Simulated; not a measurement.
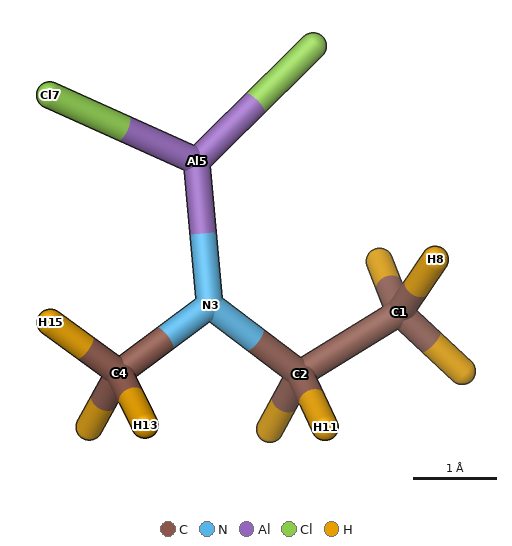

*The structure as given in the input (stick view, seen at a tilt; atoms are numbered from 1 in the order of the input). Sticks mark near contacts.*

Bond lengths as drawn: Al–Cl 2.09 Å, Al–N 1.76 Å, C–C 1.51 Å, C–H 1.09 to 1.10 Å and C–N 1.45 Å.

# Molecular dynamics, with input and output: C$_{3}$H$_{8}$AlCl$_{2}$N (part 1 of 3)

The run: molecular dynamics of C$_{3}$H$_{8}$AlCl$_{2}$N, SMILES CC[N](C)[Al]([Cl])[Cl]. Method and program: RKS r2SCAN/def2-SVP.

The geometry comes from this level: PBE0-D4/def2-TZVP. Figures and captions count atoms from 1; the log counts them from 0 in places.

**Output**
```
Functional definition: r2SCAN
  name "r2SCAN"
  cite "Furness, Kaplan, Ning, Perdew & Sun, J. Phys. Chem. Lett. 11, 8208 (2020) doi:10.1021/acs.jpclett.0c02405"
  cite "Furness, Kaplan, Ning, Perdew & Sun, J. Phys. Chem. Lett. 11, 9248 (2020) doi:10.1021/acs.jpclett.0c03077"
  parent r2scan
  parameter k0 = 0.174
  parameter k1 = 0.065
  parameter a1 = 4.9479
  exchange = r2scan_x(k0 = k0, k1 = k1, a1 = a1)
  correlation = r2scan_c
1693 factors; their error is unknown
mean field evaluation 1: about -36348.8075 eV, gradient 6.7e1 eV
mean field evaluation 2: about -36312.2657 eV, gradient 1.3e2 eV
mean field evaluation 4: about -36360.0463 eV, gradient 6.8e0 eV
mean field evaluation 8: about -36360.1548 eV, gradient 2.7e-1 eV
mean field evaluation 16: about -36360.0598 eV, gradient 4.3e-4 eV
mean field -36360.05984399 eV, -1336.2075535327 hartree, gradient 5.2e-6 eV, S^2 0.000000; 0 other end points of the search recorded, 0 dependent functions left out
the calculation of the forces begins
reference -36360.05985573 eV, -1336.2075539644 hartree; 40, 40 occupied and 110, 110 virtual orbitals, 1693 factors
md step     0: t =     0.00 fs  T =   466.7 K  F+E_penalty+E_count = -36360.05984399 eV  E_kin = 0.904820 eV  (31 SCF iters)
these checks for a lower state are left out or cut short: starts, cluster_reference, orbital_swaps, neighbouring_geometries, increment
1693 factors; their error is unknown
mean field -36360.01087275 eV, -1336.2057538729 hartree, gradient 2.6e-5 eV, S^2 0.000000; 0 other end points of the search recorded, 0 dependent functions left out
the calculation of the forces begins
reference -36360.01088452 eV, -1336.2057543055 hartree; 40, 40 occupied and 110, 110 virtual orbitals, 1693 factors
md step     1: t =     1.00 fs  T =   454.5 K  F+E_penalty+E_count = -36360.01087275 eV  E_kin = 0.881302 eV  (31 SCF iters)
[... from here on the SCF iterations and repeated set-up lines of each step are left out, up to the last step ...]
md step     2: t =     2.00 fs  T =   394.7 K  F+E_penalty+E_count = -36359.87895594 eV  E_kin = 0.765377 eV  (31 SCF iters)
md step     3: t =     3.00 fs  T =   344.0 K  F+E_penalty+E_count = -36359.75137648 eV  E_kin = 0.666887 eV  (31 SCF iters)
md step     4: t =     4.00 fs  T =   288.7 K  F+E_penalty+E_count = -36359.66516645 eV  E_kin = 0.559711 eV  (31 SCF iters)
md step     5: t =     5.00 fs  T =   266.6 K  F+E_penalty+E_count = -36359.61873421 eV  E_kin = 0.516868 eV  (31 SCF iters)
md step     6: t =     6.00 fs  T =   263.4 K  F+E_penalty+E_count = -36359.58075738 eV  E_kin = 0.510712 eV  (32 SCF iters)
md step     7: t =     7.00 fs  T =   249.7 K  F+E_penalty+E_count = -36359.51643074 eV  E_kin = 0.484153 eV  (32 SCF iters)
md step     8: t =     8.00 fs  T =   241.7 K  F+E_penalty+E_count = -36359.42882059 eV  E_kin = 0.468557 eV  (32 SCF iters)
md step     9: t =     9.00 fs  T =   229.0 K  F+E_penalty+E_count = -36359.39014732 eV  E_kin = 0.443967 eV  (32 SCF iters)
md step    10: t =    10.00 fs  T =   273.0 K  F+E_penalty+E_count = -36359.49072120 eV  E_kin = 0.529295 eV  (31 SCF iters)
md step    11: t =    11.00 fs  T =   347.6 K  F+E_penalty+E_count = -36359.65043057 eV  E_kin = 0.674000 eV  (32 SCF iters)
md step    12: t =    12.00 fs  T =   390.1 K  F+E_penalty+E_count = -36359.71849371 eV  E_kin = 0.756373 eV  (32 SCF iters)
md step    13: t =    13.00 fs  T =   396.1 K  F+E_penalty+E_count = -36359.70779248 eV  E_kin = 0.767988 eV  (33 SCF iters)
md step    14: t =    14.00 fs  T =   390.9 K  F+E_penalty+E_count = -36359.70981111 eV  E_kin = 0.757946 eV  (33 SCF iters)
md step    15: t =    15.00 fs  T =   395.1 K  F+E_penalty+E_count = -36359.76424537 eV  E_kin = 0.766127 eV  (33 SCF iters)
md step    16: t =    16.00 fs  T =   413.4 K  F+E_penalty+E_count = -36359.81691445 eV  E_kin = 0.801537 eV  (33 SCF iters)
md step    17: t =    17.00 fs  T =   400.3 K  F+E_penalty+E_count = -36359.81526596 eV  E_kin = 0.776073 eV  (32 SCF iters)
md step    18: t =    18.00 fs  T =   395.0 K  F+E_penalty+E_count = -36359.75057629 eV  E_kin = 0.765925 eV  (32 SCF iters)
md step    19: t =    19.00 fs  T =   332.3 K  F+E_penalty+E_count = -36359.63987808 eV  E_kin = 0.644354 eV  (31 SCF iters)
md step    20: t =    20.00 fs  T =   286.7 K  F+E_penalty+E_count = -36359.59101739 eV  E_kin = 0.555824 eV  (32 SCF iters)
md step    21: t =    21.00 fs  T =   363.6 K  F+E_penalty+E_count = -36359.66820590 eV  E_kin = 0.704943 eV  (32 SCF iters)
md step    22: t =    22.00 fs  T =   380.1 K  F+E_penalty+E_count = -36359.71203838 eV  E_kin = 0.737014 eV  (31 SCF iters)
md step    23: t =    23.00 fs  T =   365.4 K  F+E_penalty+E_count = -36359.61897915 eV  E_kin = 0.708463 eV  (32 SCF iters)
md step    24: t =    24.00 fs  T =   300.3 K  F+E_penalty+E_count = -36359.49867114 eV  E_kin = 0.582282 eV  (32 SCF iters)
md step    25: t =    25.00 fs  T =   306.0 K  F+E_penalty+E_count = -36359.45798656 eV  E_kin = 0.593334 eV  (32 SCF iters)
md step    26: t =    26.00 fs  T =   311.2 K  F+E_penalty+E_count = -36359.47025172 eV  E_kin = 0.603380 eV  (31 SCF iters)
md step    27: t =    27.00 fs  T =   338.2 K  F+E_penalty+E_count = -36359.48566157 eV  E_kin = 0.655728 eV  (32 SCF iters)
md step    28: t =    28.00 fs  T =   317.1 K  F+E_penalty+E_count = -36359.47117609 eV  E_kin = 0.614853 eV  (32 SCF iters)
md step    29: t =    29.00 fs  T =   317.1 K  F+E_penalty+E_count = -36359.45428059 eV  E_kin = 0.614894 eV  (32 SCF iters)
md step    30: t =    30.00 fs  T =   312.4 K  F+E_penalty+E_count = -36359.42343956 eV  E_kin = 0.605672 eV  (32 SCF iters)
md step    31: t =    31.00 fs  T =   329.8 K  F+E_penalty+E_count = -36359.41870403 eV  E_kin = 0.639484 eV  (32 SCF iters)
md step    32: t =    32.00 fs  T =   382.2 K  F+E_penalty+E_count = -36359.52427177 eV  E_kin = 0.741020 eV  (32 SCF iters)
md step    33: t =    33.00 fs  T =   386.2 K  F+E_penalty+E_count = -36359.61672348 eV  E_kin = 0.748867 eV  (31 SCF iters)
md step    34: t =    34.00 fs  T =   365.6 K  F+E_penalty+E_count = -36359.57505546 eV  E_kin = 0.708951 eV  (32 SCF iters)
md step    35: t =    35.00 fs  T =   329.1 K  F+E_penalty+E_count = -36359.48134380 eV  E_kin = 0.638052 eV  (32 SCF iters)
md step    36: t =    36.00 fs  T =   301.1 K  F+E_penalty+E_count = -36359.42792283 eV  E_kin = 0.583816 eV  (33 SCF iters)
md step    37: t =    37.00 fs  T =   281.9 K  F+E_penalty+E_count = -36359.40724998 eV  E_kin = 0.546546 eV  (33 SCF iters)
md step    38: t =    38.00 fs  T =   274.4 K  F+E_penalty+E_count = -36359.40895039 eV  E_kin = 0.532108 eV  (32 SCF iters)
md step    39: t =    39.00 fs  T =   297.3 K  F+E_penalty+E_count = -36359.44004218 eV  E_kin = 0.576420 eV  (31 SCF iters)
md step    40: t =    40.00 fs  T =   302.6 K  F+E_penalty+E_count = -36359.48280512 eV  E_kin = 0.586676 eV  (32 SCF iters)
md step    41: t =    41.00 fs  T =   330.8 K  F+E_penalty+E_count = -36359.52071793 eV  E_kin = 0.641429 eV  (31 SCF iters)
md step    42: t =    42.00 fs  T =   365.9 K  F+E_penalty+E_count = -36359.54545078 eV  E_kin = 0.709352 eV  (31 SCF iters)
md step    43: t =    43.00 fs  T =   365.3 K  F+E_penalty+E_count = -36359.58935851 eV  E_kin = 0.708336 eV  (32 SCF iters)
md step    44: t =    44.00 fs  T =   421.6 K  F+E_penalty+E_count = -36359.66689134 eV  E_kin = 0.817424 eV  (32 SCF iters)
md step    45: t =    45.00 fs  T =   442.8 K  F+E_penalty+E_count = -36359.68708787 eV  E_kin = 0.858515 eV  (32 SCF iters)
md step    46: t =    46.00 fs  T =   404.2 K  F+E_penalty+E_count = -36359.62999522 eV  E_kin = 0.783791 eV  (32 SCF iters)
md step    47: t =    47.00 fs  T =   324.1 K  F+E_penalty+E_count = -36359.54211506 eV  E_kin = 0.628399 eV  (32 SCF iters)
md step    48: t =    48.00 fs  T =   274.9 K  F+E_penalty+E_count = -36359.48477900 eV  E_kin = 0.533026 eV  (32 SCF iters)
md step    49: t =    49.00 fs  T =   276.7 K  F+E_penalty+E_count = -36359.48085252 eV  E_kin = 0.536517 eV  (32 SCF iters)
these checks for a lower state are left out or cut short: starts, cluster_reference, orbital_swaps, neighbouring_geometries, increment
1693 factors; their error is unknown
mean field -36359.51827807 eV, -1336.1876513524 hartree, gradient 8.3e-6 eV, S^2 0.000000; 0 other end points of the search recorded, 0 dependent functions left out
the calculation of the forces begins
reference -36359.51829001 eV, -1336.1876517913 hartree; 40, 40 occupied and 110, 110 virtual orbitals, 1693 factors
1693 factors; their error is unknown
mean field evaluation 416: about -36348.8273 eV, gradient 6.5e1 eV
mean field -36359.51827807 eV, -1336.1876513524 hartree, gradient 2.1e-5 eV, S^2 0.000000; 1 other end points of the search recorded, 0 dependent functions left out
the calculation of the forces begins
reference -36359.51829001 eV, -1336.1876517913 hartree; 40, 40 occupied and 110, 110 virtual orbitals, 1693 factors
md step    50: t =    50.00 fs  T =   285.7 K  F+E_penalty+E_count = -36359.51827807 eV  E_kin = 0.553903 eV  (32 SCF iters)
```

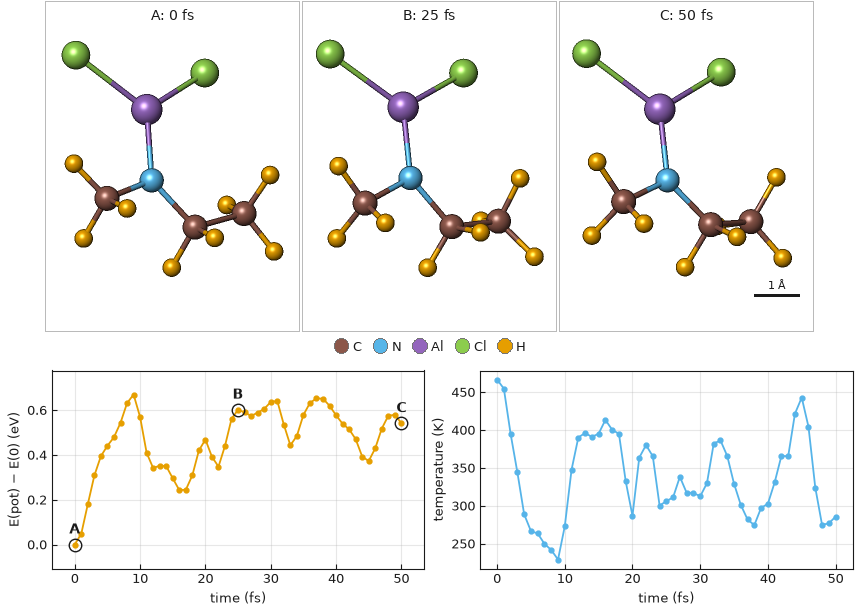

*Frames of the molecular dynamics (ball-and-stick, seen at a tilt) above the curves, on which the letters mark them.*

The trajectory kept here has 51 frames over 50 fs. The temperature starts at 467 K, ranges from 229 to 467 K and averages 332 K over the second half. The potential energy ends 0.542 eV above its first value. After an unweighted best fit of the last frame on the first, the root-mean-square displacement is 0.25 Å, and H9 has moved furthest (0.44 Å).

```
Total energy: -36359.51829001 eV, -1336.1876517913 hartree
Atom 0 at    -0.674844     1.195057    -1.724048 Å, force     1.363995     0.284482     2.111465 eV/Å
Atom 1 at    -0.632905    -0.158449    -0.893160 Å, force    -2.669840     0.329612    -2.333496 eV/Å
Atom 2 at     0.029317    -0.191807     0.354307 Å, force     0.273905    -0.226892     0.672786 eV/Å
Atom 3 at    -0.429626    -1.343044     1.127159 Å, force     1.027001     0.133832     1.464694 eV/Å
Atom 4 at     1.202241     0.928987     1.051670 Å, force     0.565894     1.229983    -0.323582 eV/Å
Atom 5 at     1.958805     2.691366     0.026998 Å, force    -0.317494    -0.880916     0.464188 eV/Å
Atom 6 at     1.918417     0.767825     3.025222 Å, force    -0.124808    -0.175543    -0.146601 eV/Å
Atom 7 at     0.388710     1.594187    -1.934898 Å, force    -1.556264    -0.348582     0.260539 eV/Å
Atom 8 at    -1.262523     1.924058    -1.034339 Å, force     1.075411    -0.683581    -1.247986 eV/Å
Atom 9 at    -1.208046     1.091930    -2.672281 Å, force    -0.152941    -0.239031    -0.081578 eV/Å
Atom 10 at    -0.411069    -1.078083    -1.547237 Å, force     0.161153     0.982124     0.562466 eV/Å
Atom 11 at    -1.746656    -0.264925    -0.664470 Å, force     0.731496    -0.348427    -0.218219 eV/Å
Atom 12 at    -0.476548    -2.249041     0.528056 Å, force     0.432885    -0.509059    -0.463715 eV/Å
Atom 13 at    -1.453020    -1.286759     1.551095 Å, force    -0.000553     0.607755    -0.040055 eV/Å
Atom 14 at     0.294020    -1.493072     1.988990 Å, force    -0.809840    -0.155756    -0.680906 eV/Å
Dipole moment:    -0.396567    -0.439868    -0.194853 e Å
```

**Trajectory as extended XYZ (Å, eV, eV/Å), 31 of the 51 frames kept, from step=0 to step=50**
```
15
Properties=species:S:1:pos:R:3:forces:R:3 step=0 time_fs=0.0 energy=-36360.05984 temperature=466.7
C    -0.3902    0.8054   -1.7579   -0.0477  -0.1267   0.0608
C    -0.6105   -0.3365   -0.7933    0.1003   0.1827  -0.0256
N     0.0954   -0.2279    0.4686   -0.0359  -0.0496  -0.0099
C    -0.1922   -1.3763    1.3096    0.0482   0.1153  -0.0462
Al    1.1770    1.0259    1.0672    0.0990   0.1178   0.0512
Cl    1.7523    2.7660    0.0702    0.0550   0.1895  -0.1238
Cl    1.9944    0.7846    2.9773    0.0819  -0.0364   0.2064
H     0.6610    0.9037   -2.0377    0.3015   0.0394  -0.0825
H    -0.7184    1.7595   -1.3396   -0.0870   0.2805   0.1142
H    -0.9626    0.6270   -2.6704   -0.1502  -0.0330  -0.2563
H    -0.3181   -1.2797   -1.2794    0.0555  -0.2886  -0.1503
H    -1.6875   -0.4301   -0.5864   -0.3230  -0.0536   0.0413
H     0.1143   -2.3095    0.8186    0.0702  -0.2894  -0.1258
H    -1.2676   -1.4511    1.5181   -0.3118  -0.0522   0.0675
H     0.3310   -1.3118    2.2641    0.1439   0.0043   0.2788
15
Properties=species:S:1:pos:R:3:forces:R:3 step=2 time_fs=2.0 energy=-36359.87896 temperature=394.7
C    -0.3978    0.8141   -1.7539   -0.7355   0.8488  -0.2568
C    -0.6134   -0.3302   -0.8054    0.9950  -0.4049   0.0415
N     0.1009   -0.2206    0.4693   -0.5589  -0.5806  -0.1145
C    -0.1980   -1.3763    1.3202   -1.4445  -0.5620  -2.3830
Al    1.1786    1.0298    1.0577    0.2768   0.0710   0.4788
Cl    1.7607    2.7593    0.0698    0.1123   0.3446  -0.2159
Cl    1.9925    0.7813    2.9873   -0.0366  -0.0190  -0.0577
H     0.6596    0.9395   -2.0590   -0.2829   0.1409   0.0311
H    -0.8167    1.7781   -1.2927    0.6935  -0.9889  -0.6839
H    -1.0253    0.5650   -2.6466    0.4839   0.4359   0.2372
H    -0.3099   -1.3044   -1.2994   -0.3135   0.5648   0.2997
H    -1.6963   -0.3455   -0.6645   -0.5093  -0.4710   0.4854
H     0.0655   -2.3268    0.7693   -0.0578   0.4882   0.4455
H    -1.3026   -1.4306    1.4968    0.3784  -0.0262   0.0714
H     0.2894   -1.3649    2.2493    0.9991   0.1584   1.6213
15
Properties=species:S:1:pos:R:3:forces:R:3 step=3 time_fs=3.0 energy=-36359.75138 temperature=344.0
C    -0.4014    0.8200   -1.7524   -1.0083   0.9413  -0.5339
C    -0.6135   -0.3266   -0.8123    0.8663  -0.6109   0.2108
N     0.1017   -0.2171    0.4696   -0.7222  -0.7569  -0.1649
C    -0.2020   -1.3761    1.3235   -1.6205  -0.6677  -2.5351
Al    1.1796    1.0321    1.0538    0.3261   0.0103   0.6602
Cl    1.7644    2.7565    0.0696    0.1386   0.4183  -0.2603
Cl    1.9916    0.7797    2.9926   -0.0832  -0.0035  -0.1728
H     0.6548    0.9622   -2.0715   -0.4536   0.1534   0.0792
H    -0.8575    1.7759   -1.2766    0.9318  -1.1699  -0.8697
H    -1.0521    0.5410   -2.6366    0.7611   0.6479   0.4191
H    -0.3094   -1.3152   -1.3066   -0.4399   0.8680   0.4406
H    -1.7109   -0.3046   -0.6981   -0.1467  -0.6611   0.6082
H     0.0363   -2.3297    0.7497   -0.0072   0.6594   0.6153
H    -1.3142   -1.4220    1.4870    0.5270  -0.0035   0.1194
H     0.2794   -1.3875    2.2614    0.9307   0.1751   1.3839
15
Properties=species:S:1:pos:R:3:forces:R:3 step=5 time_fs=5.0 energy=-36359.61873 temperature=266.6
C    -0.4108    0.8320   -1.7500   -1.0488   0.7549  -0.7351
C    -0.6126   -0.3205   -0.8261    0.1880  -0.3803   0.7907
N     0.1044   -0.2136    0.4677   -0.8639  -0.9126  -0.1793
C    -0.2118   -1.3793    1.3238   -1.0876  -0.4050  -1.3271
Al    1.1824    1.0379    1.0497    0.3185  -0.1997   0.9086
Cl    1.7709    2.7522    0.0683    0.1827   0.5471  -0.3356
Cl    1.9899    0.7766    3.0029   -0.1473   0.0310  -0.3457
H     0.6320    1.0130   -2.0915   -0.4530   0.1273   0.1085
H    -0.9118    1.7452   -1.2624    1.0046  -0.8013  -0.8293
H    -1.0824    0.5199   -2.6047    0.8220   0.7858   0.1776
H    -0.3178   -1.3069   -1.3076   -0.4271   0.7024   0.3262
H    -1.7412   -0.2411   -0.7500    0.6687  -0.9876   0.7950
H    -0.0309   -2.3194    0.7278    0.2828   0.4017   0.5515
H    -1.3199   -1.4066    1.4689    0.3035   0.0658   0.2796
H     0.2709   -1.4334    2.3087    0.2567   0.2705  -0.1856
```

Time and hardware: the run behind this (15 atoms in its input) needed 1.7 min (wall time) on 4 threads of AMD EPYC 9R45. The command was `dft run in.yaml --threads 4 --pin off --events-out ev --progress --plain --max-ram 11315MiB`. The host was shared, and the program was a development build.
